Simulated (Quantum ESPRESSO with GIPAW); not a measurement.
# Solid-state NMR of KZnF3 by GIPAW

Wanted: NMR shieldings for each site of KZnF3.

Method: DFT, PBE, plane-wave PAW (pslibrary 1.0.0 recipes), scalar-relativistic, GIPAW; a patched development version of the program, in Quantum ESPRESSO with GIPAW 8.0dev (patched build).

**1. The structure**

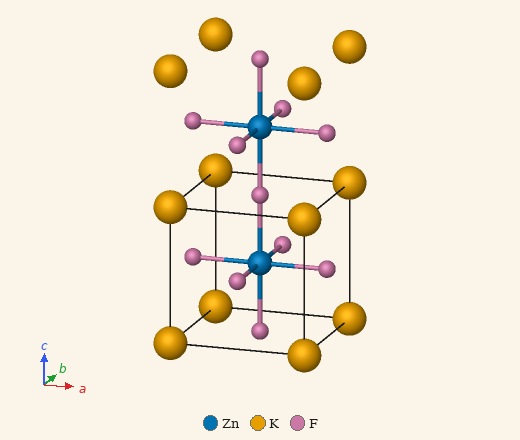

The cell as given, slightly off an axis (zinc blue, potassium orange, fluorine pink). 1×1×2 cells are drawn. Some periodic images of atoms are drawn too.

The cell is an entry of the Crystallography Open Database; it need not be the form that is stable at ambient conditions.

**2. Self-consistent run**

GIPAW is a response on top of the ground state, so the wavefunctions come first. Their errors pass straight into the induced current, hence the tight threshold. No empty states are asked for: the response is solved without them. The mesh has a spacing of 0.39 Å⁻¹ at most. The PAW files were made with ld1.x from the pslibrary 1.0.0 recipes, with GIPAW reconstruction switched on.

scf.in

```
&control
  calculation = 'scf'
  prefix = 'x'
  outdir = './tmp/'
  pseudo_dir = './'
/
&system
  ibrav = 0
  nat = 5
  ntyp = 3
  ecutwfc = 55
  ecutrho = 330
  nbnd = 21
/
&electrons
  conv_thr = 1.0d-10
  mixing_beta = 0.7
  electron_maxstep = 100
/
ATOMIC_SPECIES
  Zn 65.380 Zn.pbe-dn-kjpaw_psl.1.0.0-gipaw.UPF
  K 39.098 K.pbe-spn-kjpaw_psl.1.0.0-gipaw.UPF
  F 18.998 F.pbe-n-kjpaw_psl.1.0.0-gipaw.UPF
CELL_PARAMETERS angstrom
  4.05000000 0.00000000 0.00000000
  0.00000000 4.05000000 0.00000000
  0.00000000 0.00000000 4.05000000
ATOMIC_POSITIONS crystal
  Zn 0.50000000 0.50000000 0.50000000
  K 0.00000000 0.00000000 0.00000000
  F 0.50000000 0.00000000 0.50000000
  F 0.00000000 0.50000000 0.50000000
  F 0.50000000 0.50000000 0.00000000
K_POINTS automatic
  4 4 4 0 0 0
```

The run is started by

```bash
mpirun -np 2 pw.x -nk 2 -in scf.in > scf.out
```

Output:

```text
using ibrav=0 with symmetry is DISCOURAGED, use correct ibrav instead

     bravais-lattice index     =            0
     lattice parameter (alat)  =       7.6534  a.u.
     unit-cell volume          =     448.2927 (a.u.)^3
     number of atoms/cell      =            5
     number of atomic types    =            3
     number of electrons       =        42.00
     number of Kohn-Sham states=           21
     kinetic-energy cutoff     =      55.0000  Ry
     charge density cutoff     =     330.0000  Ry
     scf convergence threshold =      1.0E-10
     mixing beta               =       0.7000
     number of iterations used =            8  plain     mixing
     Exchange-correlation= SLA-PW-PBX-PBC
                           (   1   4   3   4   0   0   0)
[...]
Zn               12.00    65.38000     Zn( 1.00)
     K                 9.00    39.09800     K ( 1.00)
     F                 7.00    18.99800     F ( 1.00)

     48 Sym. Ops., with inversion, found
[...]
number of k points=    10
[...]
Dense  grid:    45385 G-vectors     FFT dimensions: (  45,  45,  45)

     Smooth grid:    24837 G-vectors     FFT dimensions: (  40,  40,  40)

     Check: negative core charge=   -0.000002

     Initial potential from superposition of free atoms

     starting charge      41.9775, renormalised to      42.0000
     Starting wfcs are   29 randomized atomic wfcs

     Self-consistent Calculation

     iteration #  1     ecut=    55.00 Ry     beta= 0.70
     Davidson diagonalization with overlap
     ethr =  1.00E-02,  avg # of iterations =  1.7

     total energy              =    -535.05775117 Ry
     estimated scf accuracy    <       0.47926129 Ry

     iteration #  2     ecut=    55.00 Ry     beta= 0.70
     Davidson diagonalization with overlap
     ethr =  1.14E-03,  avg # of iterations =  3.5

     total energy              =    -535.19907098 Ry
     estimated scf accuracy    <       0.43193709 Ry

     iteration #  3     ecut=    55.00 Ry     beta= 0.70
     Davidson diagonalization with overlap
     ethr =  1.03E-03,  avg # of iterations =  2.0

     total energy              =    -535.27972679 Ry
     estimated scf accuracy    <       0.00347067 Ry

[...]
total energy              =    -535.28214154 Ry
[...]
iteration # 11     ecut=    55.00 Ry     beta= 0.70
     Davidson diagonalization with overlap
     ethr =  5.07E-12,  avg # of iterations =  3.9

     total energy              =    -535.28214154 Ry
     estimated scf accuracy    <          8.9E-10 Ry

     iteration # 12     ecut=    55.00 Ry     beta= 0.70
     Davidson diagonalization with overlap
     ethr =  2.12E-12,  avg # of iterations =  2.7

     End of self-consistent calculation
     [one-electron energies left out]

!    total energy              =    -535.28214154 Ry
     total all-electron energy =     -5396.156086 Ry
     estimated scf accuracy    <          7.3E-12 Ry

     The total energy is the sum of the following terms:
     one-electron contribution =    -160.84899262 Ry
     hartree contribution      =     115.52526136 Ry
     xc contribution           =     -87.62210479 Ry
     ewald contribution        =    -218.00757669 Ry
     one-center paw contrib.   =    -184.32872881 Ry

     convergence has been achieved in  12 iterations
[...]
JOB DONE.
```

Elapsed: 20 s, on 2 MPI ranks of Arm Neoverse V1, shared host; peak memory 0.32 GiB; 39 s of CPU time.

It converged in 12 cycles to an estimated accuracy of 7e-12 Ry, on 10 irreducible k-points.

**3. GIPAW: job nmr**

A uniform field breaks periodicity, so gipaw.x applies it as a wave of small q and takes the limit. It solves for the first-order states, builds the induced current and gets the field at each nucleus by Biot–Savart; the PAW spheres add what the smooth waves miss near the nuclei. pawproj makes the reconstruction use the PAW data sets' own projectors.

nmr.in

```
&inputgipaw
  job = 'nmr'
  prefix = 'x'
  tmp_dir = './tmp/'
  restart_mode = 'from_scratch'
  verbosity = 'low'
  q_gipaw = 0.01
  spline_ps = .true.
  conv_threshold = 1.0d-14
  use_nmr_macroscopic_shape = .true.
  pawproj(1) = .true.
  pawproj(2) = .true.
  pawproj(3) = .true.
/
```

The run is started by

```bash
mpirun -np 2 gipaw.x -nk 2 -in nmr.in > nmr.out
```

Output:

```text
[banner, memory and clock lines left out]
[a note of our patched build left out]

     Parallelizing q-star over 1 images

     IMPORTANT: XC functional enforced from input :
     Exchange-correlation= PBE
                           (   1   4   3   4   0   0   0)
     Any further DFT definition will be discarded
     Please, verify this is what you really want

     Check: negative core charge=   -0.000002
[...]
projs nearly linearly dependent: l=0  n1,n2= 1, 2  s=  0.99585241
[...]
alpha_pv=     54.1766 eV

     spline_ps is .false., expect some extrapolation errors

     q-space interpolation up to    66.00 Rydberg

     GIPAW job: nmr
     NMR macroscopic correction: yes
             0.6667          0.0000          0.0000
             0.0000          0.6667          0.0000
             0.0000          0.0000          0.6667
[...]
Computing the magnetic susceptibility     isolve=0    ethr=  0.1000E-13
     Starting from scratch
     k-point #    1 of     5      pool #  1    cpu time:       2.6
[...]
End of magnetic susceptibility calculation

     f-sum rule (1st term):
           -32.3385          0.0000          0.0000
             0.0000        -32.3385          0.0000
             0.0000          0.0000        -32.3385

     f-sum rule (2nd term):
            -1.2421          0.0000          0.0000
             0.0000         -1.2421          0.0000
             0.0000          0.0000         -1.2421

     f-sum rule (should be   -33.5699):
           -33.5806          0.0000          0.0000
             0.0000        -33.5806          0.0000
             0.0000          0.0000        -33.5806

[... susceptibilities left out ...]
     Contributions to the NMR chemical shifts: -------------------------------

     Macroscopic shape contribution in ppm:                    9.37
             9.3716         -0.0000         -0.0000
            -0.0000          9.3716         -0.0000
            -0.0000         -0.0000          9.3716

     Core contribution in ppm:

     Atom  1  Zn  pos: (  0.500000  0.500000  0.500000)  core sigma:        2275.73
     Atom  2  K   pos: (  0.000000  0.000000  0.000000)  core sigma:        1193.41
     Atom  3  F   pos: (  0.500000  0.000000  0.500000)  core sigma:         306.42
     Atom  4  F   pos: (  0.000000  0.500000  0.500000)  core sigma:         306.42
     Atom  5  F   pos: (  0.500000  0.500000  0.000000)  core sigma:         306.42

     Bare contribution in ppm:

     Atom  1  Zn  pos: (  0.500000  0.500000  0.500000)  bare sigma:          38.18
[...]
Atom  2  K   pos: (  0.000000  0.000000  0.000000)  bare sigma:         119.92
[...]
Atom  3  F   pos: (  0.500000  0.000000  0.500000)  bare sigma:          95.56
[...]
Atom  4  F   pos: (  0.000000  0.500000  0.500000)  bare sigma:          95.56
[...]
Atom  5  F   pos: (  0.500000  0.500000  0.000000)  bare sigma:          95.56
[...]
Diamagnetic contribution in ppm:

     Atom  1  Zn  pos: (  0.500000  0.500000  0.500000)  dia sigma:         216.07
[...]
Atom  2  K   pos: (  0.000000  0.000000  0.000000)  dia sigma:          -4.06
[...]
Atom  3  F   pos: (  0.500000  0.000000  0.500000)  dia sigma:          42.94
[...]
Atom  4  F   pos: (  0.000000  0.500000  0.500000)  dia sigma:          42.94
[...]
Atom  5  F   pos: (  0.500000  0.500000  0.000000)  dia sigma:          42.94
[...]
Paramagnetic contribution in ppm:

     Atom  1  Zn  pos: (  0.500000  0.500000  0.500000)  para sigma:         957.14
[...]
Atom  2  K   pos: (  0.000000  0.000000  0.000000)  para sigma:        -215.43
[...]
Atom  3  F   pos: (  0.500000  0.000000  0.500000)  para sigma:         207.50
[...]
Atom  4  F   pos: (  0.000000  0.500000  0.500000)  para sigma:         207.50
[...]
Atom  5  F   pos: (  0.500000  0.500000  0.000000)  para sigma:         207.50
[...]
Paramagnetic US occ-occ contribution in ppm:

     Atom  1  Zn  pos: (  0.500000  0.500000  0.500000)  para_oo sigma:          -9.09
[...]
Atom  2  K   pos: (  0.000000  0.000000  0.000000)  para_oo sigma:          -0.91
[...]
Atom  3  F   pos: (  0.500000  0.000000  0.500000)  para_oo sigma:          -1.23
[...]
Atom  4  F   pos: (  0.000000  0.500000  0.500000)  para_oo sigma:          -1.23
[...]
Atom  5  F   pos: (  0.500000  0.500000  0.000000)  para_oo sigma:          -1.23
[...]
Paramagnetic US L_R Q_R contribution in ppm:

     Atom  1  Zn  pos: (  0.500000  0.500000  0.500000)  para_lq sigma:       -1675.12
[...]
Atom  2  K   pos: (  0.000000  0.000000  0.000000)  para_lq sigma:         104.00
[...]
Atom  3  F   pos: (  0.500000  0.000000  0.500000)  para_lq sigma:        -320.60
[...]
Atom  4  F   pos: (  0.000000  0.500000  0.500000)  para_lq sigma:        -320.60
[...]
Atom  5  F   pos: (  0.500000  0.500000  0.000000)  para_lq sigma:        -320.60
[...]
Total NMR chemical shifts in ppm: ---------------------------------------
     (adopting the Simpson convention for anisotropy and asymmetry)-----------

     Atom  1  Zn  pos: (  0.500000  0.500000  0.500000)  Total sigma:        1812.28
          1812.2756          0.0000         -0.0000
             0.0000       1812.2756          0.0000
            -0.0000         -0.0000       1812.2756

     Zn      1    anisotropy:     -0.00    eta:    0.0000
[...]
Atom  2  K   pos: (  0.000000  0.000000  0.000000)  Total sigma:        1206.30
          1206.2979          0.0000         -0.0000
            -0.0000       1206.2979         -0.0000
            -0.0000          0.0000       1206.2979

     K       2    anisotropy:      0.00    eta:    0.0000
[...]
Atom  3  F   pos: (  0.500000  0.000000  0.500000)  Total sigma:         339.96
           329.0486          0.0000         -0.0000
            -0.0000        361.7968         -0.0000
             0.0000          0.0000        329.0486

     F       3    anisotropy:     32.75    eta:    0.0000
[...]
Atom  4  F   pos: (  0.000000  0.500000  0.500000)  Total sigma:         339.96
[... its tensor is left out ...]
     Atom  5  F   pos: (  0.500000  0.500000  0.000000)  Total sigma:         339.96
[... its tensor is left out ...]
```

The job ended after 2.3 min (2 MPI ranks; peak memory 0.24 GiB; 4.7 min of CPU time).

The f-sum rule is met to 0.011 of 33.6 (0.03 %). Converged shieldings require that this miss be small, but a small miss does not prove them.

From the symmetric part of each tensor, with principal values σ11 ≤ σ22 ≤ σ33: σ_iso is their mean, the span is σ33 − σ11 and the skew 3(σ_iso − σ22)/span. (gipaw.x prints an anisotropy in another convention.)

| site | atom no. | atoms in cell | σ_iso (ppm) | span (ppm) | skew |
| --- | --- | --- | --- | --- | --- |
| Zn | 1 | 1 | 1803 | 0 | - |
| K | 2 | 1 | 1196.9 | 0.0 | - |
| F | 3 | 3 | 330.6 | 32.7 | 1.00 |

The printed totals hold a macroscopic shape term of 9.4 ppm, which is taken off the shieldings here and below (some reference lines add a sphere's term back, as they say). It is the term of a spherical sample, from the valence susceptibility, a rough estimate, since the susceptibility converges slowly and lacks part of the PAW terms. Differences within the crystal don't depend on it, but shieldings of different compounds can't be compared to better than a few ppm without it.

Zn and K sit on cubic site symmetry, where the tensor must be isotropic. An axis of order three or more runs through F, so two principal values coincide and the skew is ±1. In this run the largest span is that of F (site symmetry 4/mmm), with principal values 319.7, 319.7 and 352.4 ppm.

How the isotropic values are made up (ppm). The core part is that of the free atom's core; bare is the current of the smooth valence states; the last two are what the PAW spheres add to the diamagnetic and the paramagnetic current:

| site | core | bare | reconstruction, dia | reconstruction, para |
| --- | --- | --- | --- | --- |
| Zn | 2275.7 | 38.2 | 216.1 | -727.1 |
| K | 1193.4 | 119.9 | -4.1 | -112.3 |
| F | 306.4 | 95.6 | 42.9 | -114.3 |

**4. From shieldings to shifts**

A shielding is counted from the bare nucleus and a shift from a reference compound, with the opposite sign. A fitted line does better than one reference, as its slope takes up part of the functional's error.

To turn shieldings into shifts, lines fitted to measured solids are used. 19F: δ = (115.5 − σ) / 1.179, zero at CFCl3, fitted to 7 measured values, from BaF2, CdF2, KF, LiF, MgF2, NaF and ZnF2, with a scatter of 6.5 ppm r.m.s. (CaF2 fall off this line, as semilocal functionals put their cations' empty d or f shells too low, and are left out), on σ without the shape term. Kinds of site that fitted badly were split off after the misses were seen, so the scatter is that of the points kept.

Covalently bonded atoms count as neighbours within 1.18 times the sum of their radii. Otherwise a cation's neighbours lie within 1.2 times its shortest bond (1.3 for large cations, each anion's radius taken off where they differ), and an anion's are the cations that count it.

| site | atom no. | atoms in cell | surroundings | bonds (Å) | δ_iso (ppm) |
| --- | --- | --- | --- | --- | --- |
| Zn | 1 | 1 | ZnF6 | 2.025 | - |
| K | 2 | 1 | KF12 | 2.864 | - |
| F | 3 | 3 | bound to Zn2K4 | 2.02 to 2.86 | -182.4 |

Simulated spectrum, 19F MAS at 100 kHz, 16.4 T (657.3 MHz), lines broadened by 2 ppm; rigid lattice, with dipolar and J couplings left out: a single narrow line at -182.4 ppm.

**5. Cost against result**

Each row names what was changed: the other centring of the mesh tests the sampling; another cell volume at fixed fractional coordinates shows the pull of bond length; another mesh tests the sampling of the zone.

Changes of σ_iso (ppm) against the run above (PBE, cutoffs 55 and 330 Ry, mesh 4×4×4, 5.3 min). Times are CPU times of pw.x and gipaw.x together, on 2 MPI ranks of Arm Neoverse V1, shared host; on a shared host they are rough.

| run | CPU time | f-sum miss | Zn | K | F |
| --- | --- | --- | --- | --- | --- |
| mesh shifted | 2.5 min | 0.010 | +0.9 | +0.4 | +0.8 |
| volume × 0.960 | 4.7 min | 0.011 | -37.5 | -8.9 | -1.8 |
| mesh 5×5×5 | 5.5 min | 0.010 | +0.5 | +0.2 | +0.5 |

The largest move is -37.5 ppm, on Zn, from volume × 0.960.

**6. Summary of results**

| Property | Result |
| --- | --- |
| 19F shift | -182.4 ppm |
| 39K shielding without shape term | 1196.9 ppm |
| 67Zn shielding without shape term | 1803 ppm |

19F has one site (bound to Zn2K4), with isotropic shift -182.4 ppm. Going to mesh 5×5×5 changes no isotropic shielding by more than 0.52 ppm, so the main run is converged in that respect. A higher cutoff was not carried through on these files. This build of gipaw.x prints that it is not audited and that its numbers are no references by themselves. It also reports spline_ps as false although the input sets it; why was not traced.

[Banner, clock, file and message-heading lines were taken out of the pw.x and gipaw.x logs.]

[Logs are printed without paths, hosts, clocks, repeated set-up lines and the standing remarks that a program may print on its own settings, such as how far it seeks lower states.]

[Hosts, paths, dates, database ids (printed as entryN), source tags and the programs' standing remarks are cut or masked in the printed files.]

[Where no reference line passes its bar on scatter, no shift is given, so a measured shift of this compound may stand uncompared.]
